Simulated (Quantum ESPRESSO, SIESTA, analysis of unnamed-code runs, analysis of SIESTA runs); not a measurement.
# ZrO2 (P2_1/c):N_O, a ladder of methods on one cell (SIESTA), part 3 of 3

Question: at which Fermi levels does N_O in ZrO2 (P2_1/c) change its charge, and how much of the answer depends on the k-points? The model is a cell of 96 host atoms with 1 O taken out and 1 N put in.

SIESTA 5.4.2; SIESTA numerical-orbital DFT, PBEsol, DZP basis, PseudoDojo 0.4.1 potentials converted to PSML; charged supercells in a uniform background, point-charge correction with alignment at far sites.

So far. Step 2 (Band edges): The gap at this level is 3.29 eV. Step 3 (Relaxing each charge state): Against the host's sites the lattice moves most at charge +1 (0.15 Å); the smallest move among the states is 0.07 Å.

### Step 4. Corrections and levels

A charged cell interacts with its images and the background. The point-charge term, screened by the static dielectric constant, takes that out, and the potential far from the defect is aligned with the host's. Chemical potentials: N (N2 molecule), O (O2 molecule) and Zr (hcp), run alike.

By state, in eV; the first energy still holds the atoms taken out or put in:

```tsv
charge	moment (μB)	energy over the host, electrons at the valence top	point-charge term	potential shift at far sites	its spread	correction
−1	0	171.156	0.096	0.011	0.023	0.086
0	1	170.388	0.000	-	-	0.000
+1	0	170.427	0.096	-0.043	0.037	0.054
+1	2	169.893	0.096	-0.035	0.048	0.061
```

Potentials at atomic sites for charge −1, some of the atoms; distances and the model charge refer to the site on which the defect was built:

```tsv
atom	distance from that site (Å)	potential less the host's (eV)	point-charge model (eV)
Zr88	2.019	0.369	0.187
O43	2.948	-0.043	0.070
Zr51	3.842	-0.037	0.004
O21	4.321	0.097	-0.006
O9	4.836	-0.029	-0.026
Zr25	5.100	-0.034	-0.016
O34	5.339	-0.011	-0.016
O31	5.618	0.001	-0.037
O55	5.958	-0.011	-0.043
Zr73	6.729	-0.044	-0.037
O46	7.107	-0.015	-0.050
```

Over the charge states the far sites scatter by a standard deviation of up to 0.05 eV about the model once its mean shift is taken off, which is the uncertainty of the alignment.

Limit set by the element alone; other compounds of these elements are not counted. Chemical potentials from the elements' reference states: O 0.00 eV, Zr -10.75 eV, N 0.00 eV. Formation energies (O-rich), with the Fermi level at the valence top and at the conduction bottom (gap 3.29 eV):

```tsv
charge	at valence top (eV)	at conduction bottom (eV)	correction included (eV)
+1	4.67	7.96	0.06
0	5.10	5.10	0.00
−1	5.96	2.67	0.09
```

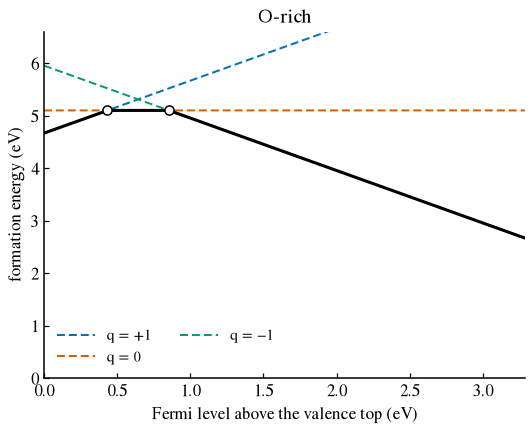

Formation energy against Fermi level; the thick line follows the lowest charge state and circles mark the transition levels.

Limit set by the element alone; other compounds of these elements are not counted. Chemical potentials from the elements' reference states: Zr 0.00 eV, O -5.38 eV, N 0.00 eV. Formation energy by charge state (Zr-rich; gap 3.29 eV):

```tsv
charge	at valence top (eV)	at conduction bottom (eV)	correction included (eV)
+1	-0.71	2.58	0.06
0	-0.27	-0.27	0.00
−1	0.58	-2.70	0.09
```

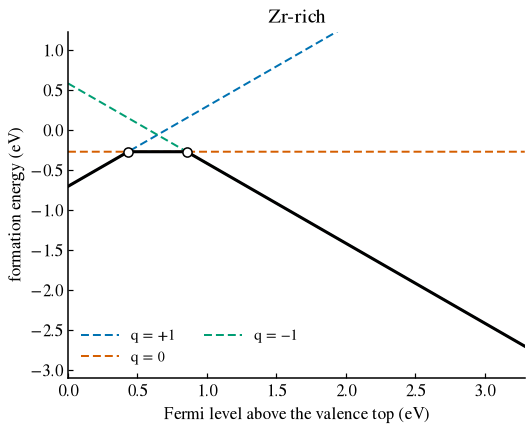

Formation energy against Fermi level; the thick line follows the lowest charge state and circles mark the transition levels.

So at this level: (+1/0) at 0.43 eV (0.49 without the correction) and (0/−1) at 0.85 eV (0.77 without the correction), in a gap of 3.29 eV.

### Step 5. SIESTA, PBEsol, DZP, 2×2×2

The k-points change from one point at (¼, ¼, ¼) to 2×2×2 shifted by half a step on the same structures. A defect state disperses through its periodic images, and a carrier in a host band fills it differently at other k-points; both move the energies of the states that hold these electrons.

defect.fdf reads:

```
SystemName                      Zr32NO63
SystemLabel                     defect
NumberOfSpecies                 3
NumberOfAtoms                   96
%block ChemicalSpeciesLabel
  1   40 Zr
  2    8 O
  3    7 N
%endblock ChemicalSpeciesLabel
LatticeConstant                 1.0 Ang
%block LatticeVectors
    10.318322000    -0.000002000     0.001048000
    -0.000002000    10.502016000     0.000004000
    -1.748416000     0.000004000    10.455782000
%endblock LatticeVectors
AtomicCoordinatesFormat         Fractional
%block AtomicCoordinatesAndAtomicSpecies
     0.364476543     0.477011188     0.399670548  1
     0.361471559     0.272059588     0.144561362  1
[... 7 atom lines left out ...]
     0.216022635     0.370658974     0.489486690  2
[... 3 atom lines left out ...]
     0.362384887     0.275755926     0.643407745  1
[... 9 atom lines left out ...]
     0.459910854     0.425564347     0.585419848  3
[... 52 atom lines left out ...]
     0.539223721     0.577716833     0.413388935  2
[... 10 atom lines left out ...]
     0.634032839     0.519147643     0.603884287  1
[... 7 atom lines left out ...]
     0.962904234     0.922561877     0.583175910  2
%endblock AtomicCoordinatesAndAtomicSpecies
%block kgrid.MonkhorstPack
    2   0   0  0.50
    0   2   0  0.50
    0   0   2  0.50
%endblock kgrid.MonkhorstPack
XC.Functional                   GGA
XC.Authors                      PBEsol
PAO.BasisSize                   DZP
PAO.EnergyShift                 0.005 Ry
Mesh.Cutoff                     300 Ry
NetCharge                       -1.0
OccupationFunction              FD
ElectronicTemperature           0.01 eV
MaxSCFIterations                150
SCF.MustConverge                true
SCF.Mixer.Method                Pulay
SCF.Mixer.Weight                0.2
SCF.Mixer.History               10
SCF.DM.Tolerance                1.0e-4
SCF.H.Tolerance                 1.0e-3 eV
WriteForces                     true
Charge.Mulliken                 end
SaveRho                         true
SaveElectrostaticPotential      true
Charge.Hirshfeld                end
Charge.Voronoi                  end
```

The run is started by

```bash
$ OMP_NUM_THREADS=1 siesta defect.fdf > defect.out
```

The program printed:

```text
Version         : 5.4.2

                           ***********************
                           *  WELCOME TO SIESTA  *
                           ***********************

[...]
reinit: Reading from file defect.fdf

reinit: -----------------------------------------------------------------------
reinit: System Name: Zr32NO63
reinit: -----------------------------------------------------------------------
reinit: System Label: defect
reinit: -----------------------------------------------------------------------

initatom: Reading input for the pseudopotentials and atomic orbitals ----------
Species number:   1 Atomic number:   40 Label: Zr
Species number:   2 Atomic number:    8 Label: O
Species number:   3 Atomic number:    7 Label: N

[... pseudopotential checks and orbital generation ...]

prinput: Basis input

PAO.BasisType split

%block ChemicalSpeciesLabel
    1   40 Zr                      # Species index, atomic number, species label
    2    8 O                       # Species index, atomic number, species label
    3    7 N                       # Species index, atomic number, species label
%endblock ChemicalSpeciesLabel

%block PAO.Basis                 # Define Basis set
# WARNING: This information might be incomplete!
Zr                    5                    # Species label, number of l-shells
 n=4   0   1                         # n, l, Nzeta
   3.360
   1.000
 n=5   0   2                         # n, l, Nzeta
   8.496      6.198
   1.000      1.000
 n=4   1   1                         # n, l, Nzeta
   3.882
   1.000
 n=5   1   1                         # n, l, Nzeta
   8.496
   1.000
 n=4   2   2                         # n, l, Nzeta
   6.844      4.603
[...]
3   -0.000377    0.000140   -0.006212
[...]
95   -0.007691   -0.004872    0.000070
    96    0.000007   -0.005698   -0.004868
   Tot    0.002834   -0.013268   -0.005607
   Max    0.035240
   Res    0.007878    sqrt( Sum f_i^2 / 3N )
   Max    0.035240    constrained
[...]
Stress tensor Voigt[x,y,z,yz,xz,xy] (kbar):        2.53       -1.07        2.94        0.45       -0.52       -0.22
(Free)E + p*V (eV/cell)   -72762.4278
Target enthalpy (eV/cell)   -72761.3922
[...]
siesta: Final energy (eV):
siesta:  Band Struct. =  -17058.221036
siesta:       Kinetic =   31719.499838
siesta:       Hartree =   13078.340867
siesta:         Exch. =  -14660.221136
siesta:         Corr. =   -1207.822699
siesta:   Exch.-corr. =  -15868.043835
siesta:  Ion-electron =  -59603.427202
siesta:       Ion-ion =  -42087.761844
siesta:         Total =  -72761.392176
siesta:         Fermi =      -5.896301
[...]
siesta: Stress tensor (static) (eV/Ang**3):
siesta:     0.001579   -0.000139   -0.000327
siesta:    -0.000139   -0.000670    0.000280
siesta:    -0.000326    0.000280    0.001833
[...]
siesta: Cell volume =       1133.041059 Ang**3
[...]
siesta: Pressure (static):
siesta:                Solid            Molecule  Units
siesta:          -0.00000996         -0.00000784  Ry/Bohr**3
siesta:          -0.00091404         -0.00071974  eV/Ang**3
siesta:          -1.46445858         -1.15314843  kBar
[...]
mulliken: Qtot =      768.000

Mulliken Atomic Populations:
Atom #   charge [q] valence [e]  Species
     1     1.448064   10.551936  Zr
     2     1.505348   10.494652  Zr
     3     1.499849   10.500151  Zr
[...]
5    -0.712037    6.712037  O
     6    -0.711337    6.711337  O
     7    -0.819890    6.819890  O
[...]
24    -0.693378    5.693378  N
[...]
87     1.499665   10.500335  Zr
    88     1.413853   10.586147  Zr
[...]
95    -0.711054    6.711054  O
    96    -0.712438    6.712438  O
 Total    -1.000000

[...]
Job completed
```

On the kept structures the largest force at this level is 0.07 eV/Å, so they are close to rest here too.

By state, in eV; the first energy still holds the atoms taken out or put in:

```tsv
charge	moment (μB)	energy over the host, electrons at the valence top	point-charge term	potential shift at far sites	its spread	correction
−1	0	171.159	0.096	0.011	0.023	0.086
0	1	170.389	0.000	-	-	0.000
+1	0	170.434	0.096	-0.043	0.038	0.054
+1	2	169.893	0.096	-0.035	0.048	0.061
```

Against the first level the gap goes from 3.29 to 3.29 eV, and the level that moves most, (0/−1), from 0.85 to 0.86 eV. Both gaps come from the dense mesh of the unit cell, so this step does not test the gap.

### Step 6. Side by side

Gap and levels in eV, each above its own valence top:

```tsv
level of method	gap	(+1/0)	(0/−1)	runs
SIESTA, PBEsol, DZP, k = ¼	3.29	0.43	0.85	relaxations
SIESTA, PBEsol, DZP, 2×2×2	3.29	0.43	0.86	single points
```

Formation energies in eV with the Fermi level at the valence top and the elements as references, each run at its own level:

```tsv
level of method	+1	0	−1
SIESTA, PBEsol, DZP, k = ¼	4.67	5.10	5.96
SIESTA, PBEsol, DZP, 2×2×2	4.67	5.10	5.96
```

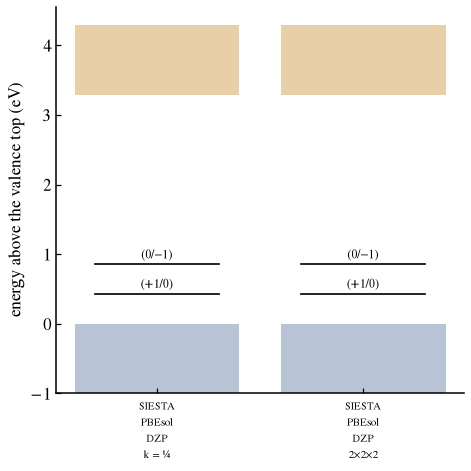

Transition levels between the valence band (below) and the conduction band (above), by level of method.

### Step 7. Results

| Property | Result |
| --- | --- |
| gap of the host (SIESTA, PBEsol) | 3.29 eV |
| largest shift of a level that keeps clear of the band edges, SIESTA, PBEsol, DZP, 2×2×2 | 0.00 eV |
| level (plus 1/0), SIESTA, PBEsol, DZP, k = ¼ | 0.43 eV above the valence top |
| level (0/minus 1), SIESTA, PBEsol, DZP, k = ¼ | 0.85 eV above the valence top |
| level (plus 1/0), SIESTA, PBEsol, DZP, 2×2×2 | 0.43 eV above the valence top |
| level (0/minus 1), SIESTA, PBEsol, DZP, 2×2×2 | 0.86 eV above the valence top |

**Reading.** At the level trusted most (SIESTA, PBEsol, DZP, 2×2×2) the charge changes at 0.43 eV (+1/0) and 0.86 eV (0/−1) above the valence top, in a gap of 3.29 eV. Going to PBEsol, DZP, 2×2×2 moves the levels that keep clear of the band edges by at most 0.00 eV. Only the charges −1, 0 and +1 were placed; others may be stable too. Compounds of N with the host's elements are not counted; they lower the chemical potential of the dopant and raise these formation energies. Limits: PBEsol makes the gap too small and tends to spread out bound carriers; where a gas molecule sets a chemical potential or the host's formation energy, its binding is uncorrected.

[Logs are printed without paths, hosts, clocks, repeated set-up lines and the standing remarks that a program may print on its own settings, such as how far it seeks lower states.]

[Hosts, paths, dates, database ids (printed as entryN), source tags and the programs' standing remarks are cut or masked in the printed files.]

[For some hosts the program warned that the k-mesh of the response run may be too coarse for force constants and the static dielectric constant; such warnings are not shown here.]

[Charge tables in the logs are Mulliken or Hirshfeld populations, whose sizes and signs can differ; where basis functions stand at a vacancy, SIESTA counts their charge against the missing atom's valence.]

[In relaxation paths of CP2K, step 0 can be the structure after the first move, since the trajectory file begins there, and the last row can be the final structure solved once more.]

[This study's Quantum ESPRESSO runs used version 7.5.]
